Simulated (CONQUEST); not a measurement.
## Mg: 7 runs along one coordinate

System: Mg (4 atoms in the cell).
Method: Kohn-Sham DFT of a periodic cell, PBEsol, PseudoDojo NC PBEsol, no spin polarisation (CONQUEST 1.3).

The 7 runs differ only in the geometry, by an even scaling of the cell at fixed fractional positions. The structure derives from an entry of the Crystallography Open Database.

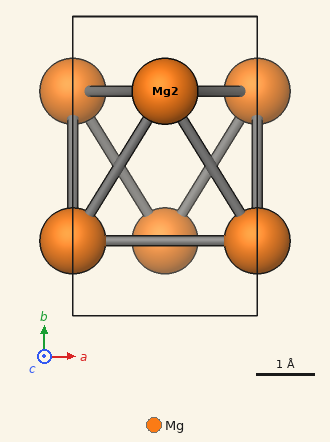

Figure 1. The structure of run 4 (ball-and-stick view of the cell of the calculation, along the c axis; atoms are numbered from 1 in the order of the input).

### Input of run 4
```
IO.Title Mg
IO.Coordinates coords.dat
IO.FractionalAtomicCoords T
IO.Iprint 2
IO.Iprint_init 1
General.NumberOfSpecies 1
General.PseudopotentialType hamann
AtomMove.TypeOfRun static
AtomMove.FullStress T
Grid.PointsAlongX 32
Grid.PointsAlongY 60
Grid.PointsAlongZ 60
DM.SolutionMethod diagon
Diag.MPMesh T
Diag.GammaCentred T
Diag.MPMeshX 8
Diag.MPMeshY 5
Diag.MPMeshZ 5
Diag.kT 0.00183747
minE.SCTolerance 1e-6
SC.MaxIters 100
IO.AtomChargeOutput T
%block ChemicalSpeciesLabel
1 24.310 Mg
%endblock
```

Command:
```bash
OMP_NUM_THREADS=1 Conquest
```

Lattice vectors (Å) and fractional positions of run 4:
```
   3.209300    0.000000    0.000000
   0.000000    5.210300    0.000000
   0.000000    0.000000    5.558671
Mg  0.000000  0.750000  0.333333
Mg  0.500000  0.750000  0.833333
Mg  0.000000  0.250000  0.666667
Mg  0.500000  0.250000  0.166667
```

Run 3 has the same physical settings and fractional positions; its lattice vectors (Å) are:
```
   3.187760    0.000000    0.000000
   0.000000    5.175330    0.000000
   0.000000    0.000000    5.521363
```

### Results, with one run withheld

```csv
run,volume per atom (Å³),"free energy per atom, from the lowest run given (meV)",pressure (GPa)
1,21.843,3.31,1.55
2,22.308,0.00,0.74
3,22.772,?,?
4,23.237,0.12,−0.69
5,23.702,3.02,−1.29
6,24.167,7.60,−1.87
7,24.631,13.71,−2.34
```

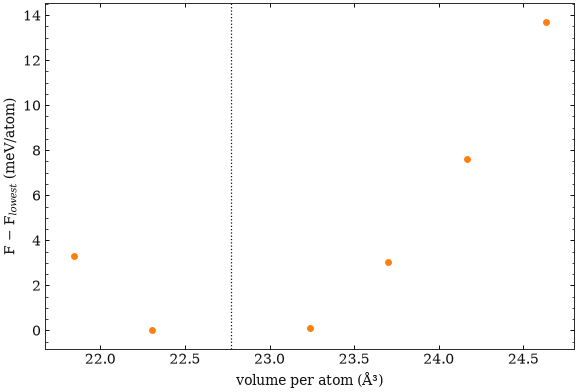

Figure 2. Free energy per atom of the runs given; the dotted line marks run 3.

Fit the runs given and predict run 3.

A cubic polynomial in V^(−2/3) (the Birch–Murnaghan form), fitted to the 6 runs given, misses them by at most 0.02 meV per atom. With x = V^(−2/3) − 0.12265 Å⁻², it reads F = 0.29705 − 1349.9 x + 3.5789e+05 x² + 3.0198e+05 x³ (meV per atom). At run 3 it gives −0.97 meV per atom, and the run itself gives −0.97. The slope of the fit gives a pressure −dF/dV of −0.03 GPa there, and the run prints −0.06 GPa. The fit has its minimum at 22.755 Å³ per atom, where V d²F/dV² gives 34.9 GPa. Cell shape and fractional positions are held, so this is the stiffness under even scaling; the relaxed bulk modulus wasn't computed.

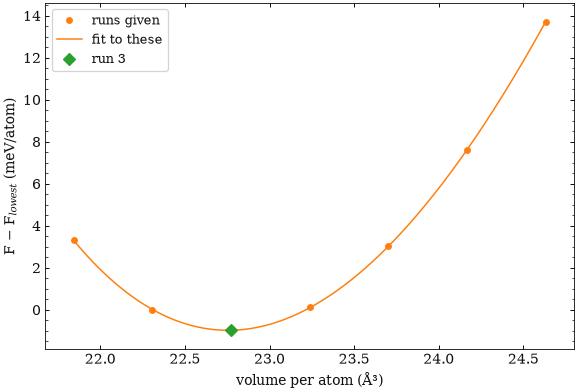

Figure 3. The fit and the withheld run.

### Some lines of the output (run 3)
```
[...]
      Using Fermi-Dirac smearing
          Free Energy (E-TS)               :      -237.178394052998442 Ha
          DFT Total Energy                 :      -237.170882518861504 Ha
          Free Energy (E-TS)               :      -237.173366225269234 Ha
          DFT Total Energy                 :      -237.171644858947360 Ha
          Free Energy (E-TS)               :      -237.172193360285661 Ha
          DFT Total Energy                 :      -237.171809416937691 Ha
          Free Energy (E-TS)               :      -237.172192889272935 Ha
          DFT Total Energy                 :      -237.171809881186704 Ha
          Free Energy (E-TS)               :      -237.172192734621746 Ha
          DFT Total Energy                 :      -237.171809734032649 Ha
      | Free Energy as E-TS      =      -237.172192734621746 Ha
      |* DFT total energy        =      -237.171809734032649 Ha
    force: Average pressure:     -0.05733340 GPa
```

Notes: With a small basis of atomic orbitals these values can differ much from converged plane-wave results.

Timing: 7 timed runs behind this (PBEsol equation of state) took 58 to 85 s of wall time each (median 73 s), on one thread of AMD EPYC 7R43 (Zen 3). The hosts were shared, so the times are rough.
